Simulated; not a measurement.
Run report: TaRu, single-point calculation

System: TaRu (Pm-3m, 2 atoms in the cell).
Method: DFT, LDA, plane waves, PAW, no spin polarisation.

The structure derives from an entry of the Crystallography Open Database.

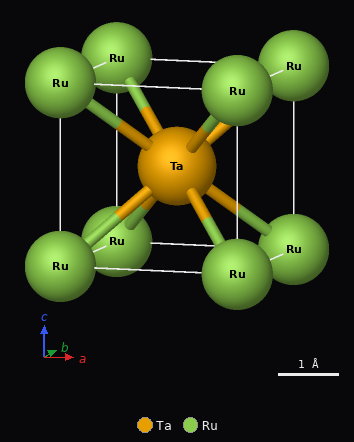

*The structure as given in the input (ball-and-stick view of the cell of the calculation, seen slightly off an axis).*

Near neighbours in the crystal (not all of them lie inside the picture): Ta has 8 Ru at 2.70 Å; Ru has 8 Ta at 2.70 Å.

### The input
```yaml
crystal:
  lattice:
    - [3.1205625376, 0.0, 0.0]
    - [0.0, 3.1205625376, 0.0]
    - [0.0, 0.0, 3.1205625376]
  atoms:
    - { symbol: Ta, position: [0.5, 0.5, 0.5] }
    - { symbol: Ru, position: [0.0, 0.0, 0.0] }
basis:
  ecutwfc: "200 eV"
kpoints:
  mp_grid: { grid: [16, 16, 16] }
hamiltonian:
  xc: lda
scf:
  occupations: { method: fermi_dirac, width: 0.15 }
output:
  forces: true
  eigenvalues: true
  stress: true
```

Command:
```bash
dft run input.yaml --threads 2 --pin off --max-ram 7168MiB --backend cpu --events-out ev --progress --plain --runs-dir out
```

### Output
```
Warning: basis.ecutwfc = 200 eV is below the records' recommended 420 eV, and the density's cutoff is lower with it unless basis.ecutrho_ratio is high enough to keep the records' density cutoff: compare with a run at a higher cutoff
Engine: dft, aarch64-unknown-linux-gnu
Pseudopotentials: kind: paw
Pseudopotential: Ta, paw, valence charge 13, recommended cutoff 420 eV (normal), Ta.paw
Pseudopotential: Ru, paw, valence charge 16, recommended cutoff 420 eV (normal), Ru.paw
Functional definition: SPW92
  exchange = slater_x
  correlation = pw_c
Crystal: 2 atoms, lattice volume = 30.388 Å³
Basis set: ecut = 200 eV, 179 PW (Γ)
Bands: 19, of which v1, the nominal top of the filled ones, is band 15 counted from 1 (14 counted from 0)
Symmetry: 48 space group operations
Space group: Pm-3m (ITA 221), of the structure as read, at distance tolerance 3.1e-5 Å
k-points: 165 of 4096
Non-local potential: Ta, projectors of the file, l = 0: 3, l = 1: 2, l = 2: 2, l = 3: 1
Non-local potential: Ru, projectors of the file, l = 0: 3, l = 1: 2, l = 2: 2, l = 3: 1
PAW form: soft (Blöchl's): semilocal exchange-correlation on the pseudo side does not see the compensation charge
PAW frozen core: Ta, regenerated for the run's functional, and the local potential with it (the file was generated under x = pbe(κ = 0.804, μ = 0.2195149727645171), c = pbe(β = 0.06672455060314922))
PAW frozen core: Ru, regenerated for the run's functional, and the local potential with it (the file was generated under x = pbe(κ = 0.804, μ = 0.2195149727645171), c = pbe(β = 0.06672455060314922))
PAW one-centre angular grid: Ta, 590 points (default); XC on 64 Gauss nodes
PAW one-centre angular grid: Ru, 590 points (default); XC on 64 Gauss nodes
Initial density: superposition of atomic densities (neutral atoms: chi_scale 0, normalization atom), corrected by the library's trained network
Initial wavefunctions: pseudopotential atomic-orbital guess
Functional: x = slater, c = lda
SCF iter   1: F=—  HF=-15432.080955 eV  |F-HF|=—  |Δ(HF+E_count)|=         —  Δρ=1.34e-1  dr2=5.09e0  ethr=1.77e-3  ⟨swp⟩=4.8  Hψ=13859  notcnv=0
preconditioner: auto → none  [metal: Δε(μ)=0.007 eV  Ē_g=5.859 eV  σ=0.150 eV  W_gap=0.01  n_scr=6 (ndim 8)  ℏωp=24.3 eV  f_vac=0.000  D(μ)=1.87/eV (n_scr^D=18)  sad-step TF]
SCF iter   2: F=—  HF=-15431.355137 eV  |F-HF|=—  |Δ(HF+E_count)|=   7.26e-1  Δρ=8.11e-2  dr2=2.22e0  ethr=1.77e-3  ⟨swp⟩=2.0  Hψ=7236  notcnv=0
SCF iter   3: F=—  HF=-15430.966390 eV  |F-HF|=—  |Δ(HF+E_count)|=   3.89e-1  Δρ=8.02e-3  dr2=2.18e-2  ethr=1.77e-3  ⟨swp⟩=2.0  Hψ=6266  notcnv=0
SCF iter   4: F=—  HF=-15430.964168 eV  |F-HF|=—  |Δ(HF+E_count)|=   2.22e-3  Δρ=1.02e-3  dr2=1.81e-4  ethr=7.51e-5  ⟨swp⟩=1.1  Hψ=4049  notcnv=0
SCF iter   5: F=—  HF=-15430.964121 eV  |F-HF|=—  |Δ(HF+E_count)|=   4.62e-5  Δρ=1.56e-4  dr2=9.10e-6  ethr=6.23e-7  ⟨swp⟩=2.8  Hψ=5953  notcnv=0
SCF iter   6: F=—  HF=-15430.964121 eV  |F-HF|=—  |Δ(HF+E_count)|=   9.40e-7  Δρ=1.64e-5  dr2=6.70e-8  ethr=3.45e-10  ⟨swp⟩=2.5  Hψ=10947  notcnv=0
SCF iter   7: F=-15430.964121 eV  HF=-15430.964121 eV  |F-HF|=4.37e-11  |Δ(HF+E_count)|=   5.28e-9  Δρ=7.22e-7  dr2=1.01e-10  ethr=2.31e-10  ⟨swp⟩=2.0  Hψ=9015  notcnv=0
the search or the solves at the SCF's close seem to have found levels that the self-consistency loop had missed (the run counts 1). By its estimate they hold under 1e-12 electrons; where the run keeps them, the occupations were computed again with them
SCF 1 converged in 7 iterations: F = -15430.964121 eV  dr2 = 1.01e-10
  greatest PAW one-centre occupation: 1.073 electrons in one spin orbital (limit 2), on the Ru atom at site 1 (counted from 0), in its partial waves of l = 1
```

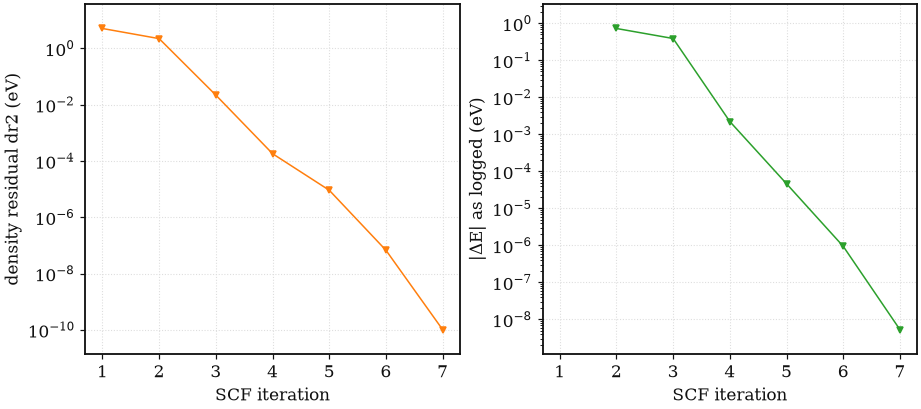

*Convergence of the self-consistent field: density residual dr2 and size of the energy change against the SCF iteration.*

The residual falls at every step.

```
SCF converged after 7 iterations
Free energy (F): -15430.964121 eV
Harris-Foulkes:  -15430.964121 eV  (|F-HF|=4.37e-11)
Internal energy: -15430.795026 eV  (E = F + TS)
E sigma→0 (E₀):  -15430.879573 eV
Entropy (-TS):   -0.169094 eV (-84.547 meV/atom)
Fermi energy:    22.386403 eV
--- Per-component energies (eV) ---
  E_band       = -165.609765
  E_kinetic    = 902.043822
  E_local      = -1830.278710  (includes V_loc(G=0)·N_el)
  E_nonlocal   = 335.377469
  E_hartree    = 604.616192
  E_xc         = -411.651854
  E_vxc        = -450.254628  (∫ρ·V_xc dr)
  E_paw        = -11479.866930  (= ΣΔE_a)
  E_vpaw       = -331.729483  (= ΣTr[D̂ρ^β])
  E_aug_tail   = -0.000871  (compensation charges beyond the density's cutoff)
  E_ewald      = -3551.864731
  E_core_change = 0.830588  (= ΣΔE_core)
  E_smearing   = -0.169094  (= −TS)
  E_closure    = 0.000000  (closes the sum)
  Σ components = -15430.964121   (vs F -15430.964121, Δ=0.00e0)
--- Forces (eV/Å), atoms counted from 1 ---
  atom   1  Ta     0.00000000    -0.00000000    -0.00000000
  atom   2  Ru    -0.00000000     0.00000000    -0.00000000
  max |Σ_I F_I| component: 2.24e-30 eV/Å
--- Stress (GPa, compression-positive) ---
       -2.980202      -0.000000       0.000000
        0.000000      -2.980202       0.000000
        0.000000       0.000000      -2.980202
  P = ⅓ Tr σ = -2.9802 GPa (-29.802 kbar)
--- Band table (eV; the first three rows and the last of 165) ---
  k-point 0: bands = ["-52.9031", "-46.7282", "-21.6534", "-21.6534", "-21.6534", "-12.6430", "-12.6430", "-12.6430", "13.2339", "16.1350", "16.1350", "20.2477", "20.2477", "20.2477", "23.4875", "23.4875", "26.9501", "26.9501", "26.9501"]
  k-point 1: bands = ["-52.9034", "-46.7281", "-21.8672", "-21.7600", "-21.7600", "-12.7031", "-12.6639", "-12.6639", "13.3275", "16.0737", "16.1437", "20.0691", "20.0691", "20.2829", "23.3412", "23.5041", "26.2566", "26.2566", "26.8791"]
  k-point 2: bands = ["-52.9022", "-46.7268", "-21.8801", "-21.7618", "-21.7618", "-12.7458", "-12.6613", "-12.6613", "13.6031", "16.1995", "16.3554", "20.0381", "20.0381", "20.3867", "23.0316", "23.6251", "25.5125", "25.5125", "26.6757"]
  k-point 164: bands = ["-52.8803", "-46.6847", "-22.1538", "-22.1538", "-22.1538", "-13.0999", "-13.0999", "-13.0999", "18.4254", "18.4254", "18.4254", "19.2525", "19.2525", "19.2525", "21.8042", "21.8042", "26.9046", "26.9046", "29.4672"]
```

### Results in brief

- outcome: converged
- space group (tolerance 0.01 Å): Pm-3m (221)
- electrons treated: 29
- free energy: −15430.9641 eV
- Fermi energy: 22.386 eV
- gap on the k-point mesh: none (metallic)
- pressure: −2.98 GPa
- largest force (length of the vector): under 0.001 eV/Å
- hardware: 2 threads of Arm Neoverse V2, 24 GiB of memory available, shared host
- wall time: 1.4 s (CPU time 2.7 s)
- peak memory: 0.3 GiB

### Notes

Settings chosen away from the usual ones: basis.ecutwfc set to 200 eV (from 420). These settings are looser than, or depart from, a standard set-up, so the numbers are not reference values for this system. Results for this metal are sensitive to the k-point mesh. The program warns: the cutoff is below the recommended one. Spin–orbit coupling is left out, which matters for Ta.
